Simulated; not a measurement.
# Molecular dynamics, with input and output: C3H7CdCl (part 1 of 2)

System: C3H7CdCl.
Method: RKS BLYP-d3bj/def2-SVP.

The geometry comes from this level: PBE0-D4/def2-TZVP. Figures and captions count atoms from 1; the log counts them from 0 in places.

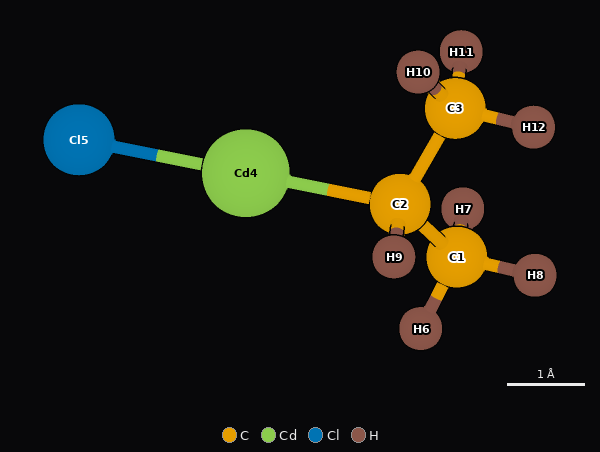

Fig. 1: The starting structure (ball-and-stick view, seen at a tilt; atoms are numbered from 1 in the order of the input). Sticks mark near contacts. Bond lengths as drawn: Cd–Cl 2.30 Å, C–C 1.52 Å, C–Cd 2.13 Å and C–H 1.09 to 1.10 Å.

Input file
```yaml
crystal:
  periodic: [false, false, false]
  atoms:
    - {symbol: C, position_ang: [-1.262976, -0.485588, 0.436920]}
    - {symbol: C, position_ang: [0.068129, 0.245787, 0.348709]}
    - {symbol: C, position_ang: [1.229074, -0.719182, 0.160058]}
    - {symbol: Cd, position_ang: [0.041710, 1.747421, -1.159821]}
    - {symbol: Cl, position_ang: [0.014214, 3.372624, -2.789438]}
    - {symbol: H, position_ang: [-2.100606, 0.187446, 0.634148]}
    - {symbol: H, position_ang: [-1.489374, -1.036120, -0.480485]}
    - {symbol: H, position_ang: [-1.236752, -1.222336, 1.250951]}
    - {symbol: H, position_ang: [0.223755, 0.808496, 1.274542]}
    - {symbol: H, position_ang: [2.198495, -0.215486, 0.155968]}
    - {symbol: H, position_ang: [1.145091, -1.283433, -0.772965]}
    - {symbol: H, position_ang: [1.246140, -1.454729, 0.975413]}
basis:
  gaussian: {orbitals: def2-SVP}
hamiltonian: {xc: {name: BLYP}, dispersion: d3bj}
md: {timestep: 0.5 fs, n_steps: 20, ensemble: nvt_nose_hoover, temperature: 300, initial_velocities: maxwell_boltzmann, seed: 110}
```

Hardware: 4 threads of Intel Xeon, 15 GiB of memory available, shared host.

Launched with:
```bash
dft run in.yaml --threads 4 --pin off --events-out ev --progress --plain --max-ram 11315MiB
```

What the program printed
```
Functional definition: BLYP
  name "BLYP"
  cite "Becke, Phys. Rev. A 38, 3098 (1988) doi:10.1103/PhysRevA.38.3098"
  cite "Lee, Yang & Parr, Phys. Rev. B 37, 785 (1988) doi:10.1103/PhysRevB.37.785"
  parameter beta = 0.0042
  parameter a = 0.04918
  parameter b = 0.132
  parameter c = 0.2533
  parameter d = 0.349
  exchange = b88_x(beta = beta)
  correlation = lyp_c(a = a, b = b, c = c, d = d)
1383 factors; their error is unknown
mean field evaluation 1: about -20286.0974 eV, gradient 8.0e1 eV
mean field evaluation 2: about -20153.2262 eV, gradient 2.1e2 eV
mean field evaluation 4: about -20301.1881 eV, gradient 2.8e1 eV
mean field evaluation 8: about -20303.4004 eV, gradient 1.8e-1 eV
mean field evaluation 16: about -20303.3400 eV, gradient 2.0e-3 eV
mean field -20303.34004968 eV, -746.1339847277 hartree, gradient 1.9e-5 eV, S^2 0.000000; 0 other end points of the search recorded, 0 dependent functions left out
the calculation of the forces begins
reference -20303.34040702 eV, -746.1339978596 hartree; 31, 31 occupied and 95, 95 virtual orbitals, 1383 factors
md step     0: t =     0.00 fs  T =   300.0 K  F+E_penalty+E_count = -20303.93924182 eV  E_kin = 0.387780 eV  conserved = -20303.55146183 eV  (30 SCF iters)
these checks for a lower state are left out or cut short: starts, cluster_reference, orbital_swaps, neighbouring_geometries, increment
1383 factors; their error is unknown
mean field -20303.34165834 eV, -746.1340438448 hartree, gradient 8.4e-6 eV, S^2 0.000000; 0 other end points of the search recorded, 0 dependent functions left out
[... from here on the field's lines of each further geometry are left out, up to the last ...]
md step     1: t =     0.50 fs  T =   300.7 K  F+E_penalty+E_count = -20303.94002228 eV  E_kin = 0.388716 eV  conserved = -20303.55130655 eV  (33 SCF iters)
md step     2: t =     1.00 fs  T =   281.2 K  F+E_penalty+E_count = -20303.91423415 eV  E_kin = 0.363504 eV  conserved = -20303.55073031 eV  (33 SCF iters)
md step     3: t =     1.50 fs  T =   247.6 K  F+E_penalty+E_count = -20303.87009568 eV  E_kin = 0.320099 eV  conserved = -20303.54999758 eV  (33 SCF iters)
md step     4: t =     2.00 fs  T =   208.3 K  F+E_penalty+E_count = -20303.81856304 eV  E_kin = 0.269235 eV  conserved = -20303.54933330 eV  (33 SCF iters)
md step     5: t =     2.50 fs  T =   171.0 K  F+E_penalty+E_count = -20303.76983035 eV  E_kin = 0.220980 eV  conserved = -20303.54886152 eV  (33 SCF iters)
md step     6: t =     3.00 fs  T =   141.3 K  F+E_penalty+E_count = -20303.73129144 eV  E_kin = 0.182707 eV  conserved = -20303.54860605 eV  (33 SCF iters)
md step     7: t =     3.50 fs  T =   122.6 K  F+E_penalty+E_count = -20303.70702715 eV  E_kin = 0.158531 eV  conserved = -20303.54853074 eV  (33 SCF iters)
md step     8: t =     4.00 fs  T =   115.8 K  F+E_penalty+E_count = -20303.69824068 eV  E_kin = 0.149699 eV  conserved = -20303.54859208 eV  (33 SCF iters)
md step     9: t =     4.50 fs  T =   120.1 K  F+E_penalty+E_count = -20303.70388109 eV  E_kin = 0.155181 eV  conserved = -20303.54877091 eV  (33 SCF iters)
md step    10: t =     5.00 fs  T =   133.1 K  F+E_penalty+E_count = -20303.72097489 eV  E_kin = 0.172001 eV  conserved = -20303.54907196 eV  (33 SCF iters)
md step    11: t =     5.50 fs  T =   151.1 K  F+E_penalty+E_count = -20303.74465739 eV  E_kin = 0.195293 eV  conserved = -20303.54949751 eV  (33 SCF iters)
md step    12: t =     6.00 fs  T =   169.0 K  F+E_penalty+E_count = -20303.76828347 eV  E_kin = 0.218452 eV  conserved = -20303.55000989 eV  (33 SCF iters)
md step    13: t =     6.50 fs  T =   181.0 K  F+E_penalty+E_count = -20303.78416364 eV  E_kin = 0.233897 eV  conserved = -20303.55049980 eV  (32 SCF iters)
md step    14: t =     7.00 fs  T =   181.7 K  F+E_penalty+E_count = -20303.78536903 eV  E_kin = 0.234883 eV  conserved = -20303.55077987 eV  (33 SCF iters)
md step    15: t =     7.50 fs  T =   168.9 K  F+E_penalty+E_count = -20303.76861879 eV  E_kin = 0.218340 eV  conserved = -20303.55063586 eV  (33 SCF iters)
md step    16: t =     8.00 fs  T =   145.3 K  F+E_penalty+E_count = -20303.73737427 eV  E_kin = 0.187833 eV  conserved = -20303.54996003 eV  (33 SCF iters)
md step    17: t =     8.50 fs  T =   119.6 K  F+E_penalty+E_count = -20303.70309808 eV  E_kin = 0.154647 eV  conserved = -20303.54892556 eV  (33 SCF iters)
md step    18: t =     9.00 fs  T =   104.2 K  F+E_penalty+E_count = -20303.68224469 eV  E_kin = 0.134739 eV  conserved = -20303.54803198 eV  (31 SCF iters)
md step    19: t =     9.50 fs  T =   109.4 K  F+E_penalty+E_count = -20303.68861457 eV  E_kin = 0.141348 eV  conserved = -20303.54784625 eV  (33 SCF iters)
the calculation of the forces begins
reference -20303.13216195 eV, -746.1263449944 hartree; 31, 31 occupied and 95, 95 virtual orbitals, 1383 factors
1383 factors; their error is unknown
mean field evaluation 192: about -20303.1925 eV, gradient 1.9e-1 eV
mean field -20303.13180369 eV, -746.1263318285 hartree, gradient 1.9e-5 eV, S^2 0.000000; 1 other end points of the search recorded, 0 dependent functions left out
the calculation of the forces begins
reference -20303.13216195 eV, -746.1263449944 hartree; 31, 31 occupied and 95, 95 virtual orbitals, 1383 factors
md step    20: t =    10.00 fs  T =   137.0 K  F+E_penalty+E_count = -20303.72502999 eV  E_kin = 0.177122 eV  conserved = -20303.54855506 eV  (31 SCF iters)
```

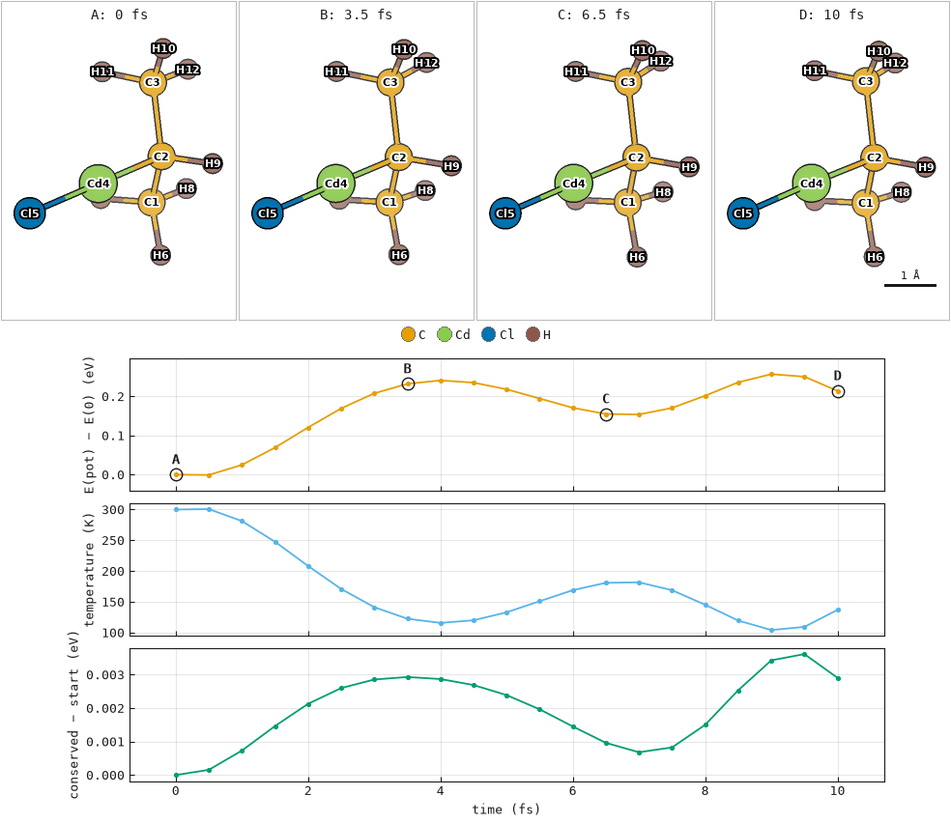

Fig. 2: Frames of the molecular dynamics (ball-and-stick, seen at a tilt) above the curves, on which the letters mark them. The trajectory kept here has 21 frames over 10 fs. The temperature starts at 300 K, ranges from 104 to 301 K and averages 145 K over the second half. The potential energy ends 0.214 eV above its first value. The conserved quantity stays within 0.0036 eV. After an unweighted best fit of the last frame on the first, the root-mean-square displacement is 0.07 Å, and H12 has moved furthest (0.17 Å).

```
Total energy: -20303.72538826 eV, -746.1481456590 hartree
Atom 0 at    -1.292035    -0.512539     0.457911 Å, force    -0.712201     0.925591    -0.835490 eV/Å
Atom 1 at     0.034820     0.259425     0.341028 Å, force     0.350150    -1.639301     0.272546 eV/Å
Atom 2 at     1.246648    -0.734133     0.154781 Å, force    -0.818263     2.906051    -1.031186 eV/Å
Atom 3 at     0.050665     1.754218    -1.162678 Å, force    -0.103131    -0.331373     0.254909 eV/Å
Atom 4 at     0.004674     3.358663    -2.782122 Å, force     0.013022     0.563219    -0.560728 eV/Å
Atom 5 at    -2.124584     0.212070     0.635431 Å, force     0.012165    -0.267184    -0.060667 eV/Å
Atom 6 at    -1.561744    -1.101528    -0.449854 Å, force     0.147589     0.142998     0.046065 eV/Å
Atom 7 at    -1.312013    -1.212005     1.291414 Å, force     0.230287    -0.466465     0.658840 eV/Å
Atom 8 at     0.146868     0.824184     1.273897 Å, force     0.262124     0.224292     0.364325 eV/Å
Atom 9 at     2.164051    -0.158983     0.206966 Å, force     0.860311     0.331791    -0.129088 eV/Å
Atom 10 at     1.198081    -1.212370    -0.804382 Å, force    -0.021835    -0.477817    -1.189118 eV/Å
Atom 11 at     1.346714    -1.497755     0.849695 Å, force    -0.220219    -1.911801     2.209591 eV/Å
Dipole moment:     0.026497    -0.436833     0.443333 e Å
```

Trajectory as extended XYZ (Å, eV, eV/Å), 21 frames, from step=0 to step=20
```
12
Properties=species:S:1:pos:R:3:forces:R:3 step=0 time_fs=0.0 energy=-20303.93924 temperature=300.0
C    -1.2630   -0.4856    0.4369   -0.0013   0.0907  -0.0279
C     0.0681    0.2458    0.3487   -0.0102  -0.0820  -0.0226
C     1.2291   -0.7192    0.1601    0.0119   0.0893  -0.0294
Cd    0.0417    1.7474   -1.1598    0.0035  -0.0565   0.0815
Cl    0.0142    3.3726   -2.7894   -0.0071   0.3661  -0.3739
H    -2.1006    0.1874    0.6341   -0.4292   0.3213   0.0962
H    -1.4894   -1.0361   -0.4805   -0.1242  -0.2783  -0.4460
H    -1.2368   -1.2223    1.2510   -0.0013  -0.3542   0.3884
H     0.2238    0.8085    1.2745    0.0748   0.3123   0.4104
H     2.1985   -0.2155    0.1560    0.4913   0.2349  -0.0061
H     1.1451   -1.2834   -0.7730   -0.0291  -0.2875  -0.4567
H     1.2461   -1.4547    0.9754    0.0208  -0.3562   0.3861
12
Properties=species:S:1:pos:R:3:forces:R:3 step=1 time_fs=0.5 energy=-20303.94002 temperature=300.7
C    -1.2636   -0.4864    0.4374    0.1925  -0.0944   0.2472
C     0.0660    0.2482    0.3466    0.0310  -0.2616   0.1321
C     1.2289   -0.7187    0.1592    0.1211  -0.4173   0.1766
Cd    0.0422    1.7478   -1.1600   -0.0006  -0.0580   0.0758
Cl    0.0137    3.3716   -2.7888   -0.0059   0.3744  -0.3814
H    -2.0919    0.1854    0.6333   -0.6654   0.4894   0.1437
H    -1.4927   -1.0380   -0.4707   -0.1591  -0.3765  -0.6600
H    -1.2463   -1.2290    1.2561    0.0493  -0.1766   0.2403
H     0.2165    0.8079    1.2775    0.0923   0.2915   0.3441
H     2.1988   -0.2060    0.1646    0.3689   0.1274  -0.0571
H     1.1430   -1.2886   -0.7841    0.0396  -0.0658  -0.1310
H     1.2604   -1.4787    0.9845   -0.0638   0.1674  -0.1301
12
Properties=species:S:1:pos:R:3:forces:R:3 step=2 time_fs=1.0 energy=-20303.91423 temperature=281.2
C    -1.2641   -0.4872    0.4380    0.3292  -0.2777   0.4918
C     0.0639    0.2505    0.3446    0.0754  -0.4183   0.3102
C     1.2287   -0.7182    0.1584    0.2637  -0.8350   0.3127
Cd    0.0426    1.7481   -1.1601   -0.0048  -0.0591   0.0697
Cl    0.0133    3.3707   -2.7882   -0.0046   0.3825  -0.3886
H    -2.0847    0.1844    0.6328   -0.8528   0.6185   0.1799
H    -1.4963   -1.0408   -0.4624   -0.1833  -0.4453  -0.8205
H    -1.2556   -1.2361    1.2618    0.0993   0.0082   0.0826
H     0.2095    0.8081    1.2812    0.1052   0.2518   0.2481
H     2.2001   -0.1961    0.1731    0.2213   0.0044  -0.1074
H     1.1410   -1.2940   -0.7955    0.1048   0.1459   0.1826
H     1.2745   -1.5023    0.9933   -0.1533   0.6242  -0.5610
12
Properties=species:S:1:pos:R:3:forces:R:3 step=3 time_fs=1.5 energy=-20303.87010 temperature=247.6
C    -1.2646   -0.4881    0.4386    0.3828  -0.4391   0.6798
C     0.0617    0.2528    0.3426    0.1217  -0.5541   0.5019
C     1.2286   -0.7179    0.1577    0.4224  -1.1456   0.3902
Cd    0.0431    1.7485   -1.1603   -0.0091  -0.0602   0.0637
Cl    0.0128    3.3698   -2.7876   -0.0034   0.3904  -0.3956
H    -2.0796    0.1850    0.6327   -0.9695   0.6894   0.1990
H    -1.5004   -1.0447   -0.4561   -0.1921  -0.4729  -0.9098
H    -1.2648   -1.2432    1.2677    0.1480   0.1860  -0.0700
H     0.2028    0.8088    1.2855    0.1147   0.1983   0.1311
H     2.2018   -0.1863    0.1813    0.0635  -0.1247  -0.1567
H     1.1392   -1.2990   -0.8065    0.1635   0.3343   0.4612
H     1.2883   -1.5244    1.0008   -0.2426   0.9982  -0.8948
12
Properties=species:S:1:pos:R:3:forces:R:3 step=4 time_fs=2.0 energy=-20303.81856 temperature=208.3
C    -1.2651   -0.4891    0.4394    0.3377  -0.5629   0.7944
C     0.0596    0.2549    0.3407    0.1687  -0.6720   0.6959
C     1.2285   -0.7179    0.1571    0.5808  -1.3500   0.4268
Cd    0.0435    1.7488   -1.1604   -0.0135  -0.0619   0.0586
Cl    0.0123    3.3689   -2.7870   -0.0021   0.3983  -0.4026
H    -2.0768    0.1872    0.6331   -1.0020   0.6899   0.1975
H    -1.5050   -1.0497   -0.4520   -0.1826  -0.4524  -0.9184
H    -1.2736   -1.2499    1.2734    0.1947   0.3457  -0.2062
H     0.1963    0.8101    1.2902    0.1221   0.1369   0.0033
H     2.2037   -0.1767    0.1892   -0.0900  -0.2507  -0.2043
H     1.1378   -1.3032   -0.8164    0.2137   0.4909   0.6901
H     1.3014   -1.5441    1.0061   -0.3275   1.2882  -1.1349
12
Properties=species:S:1:pos:R:3:forces:R:3 step=5 time_fs=2.5 energy=-20303.76983 temperature=171.0
C    -1.2654   -0.4902    0.4403    0.1930  -0.6396   0.8300
C     0.0576    0.2569    0.3390    0.2147  -0.7759   0.8815
C     1.2286   -0.7181    0.1565    0.7248  -1.4584   0.4394
Cd    0.0440    1.7492   -1.1606   -0.0182  -0.0645   0.0547
Cl    0.0118    3.3680   -2.7865   -0.0009   0.4063  -0.4097
H    -2.0764    0.1911    0.6339   -0.9483   0.6175   0.1746
H    -1.5100   -1.0558   -0.4501   -0.1542  -0.3836  -0.8479
H    -1.2819   -1.2557    1.2786    0.2384   0.4793  -0.3178
H     0.1902    0.8116    1.2948    0.1287   0.0736  -0.1250
H     2.2054   -0.1678    0.1965   -0.2270  -0.3657  -0.2496
H     1.1370   -1.3063   -0.8247    0.2543   0.6115   0.8610
H     1.3138   -1.5608    1.0088   -0.4053   1.4995  -1.2912
```

The run behind this (12 atoms in its input) needed 19 s on 4 threads of Intel Xeon 6975P-C. The machine was shared with other jobs. The program was a development build.
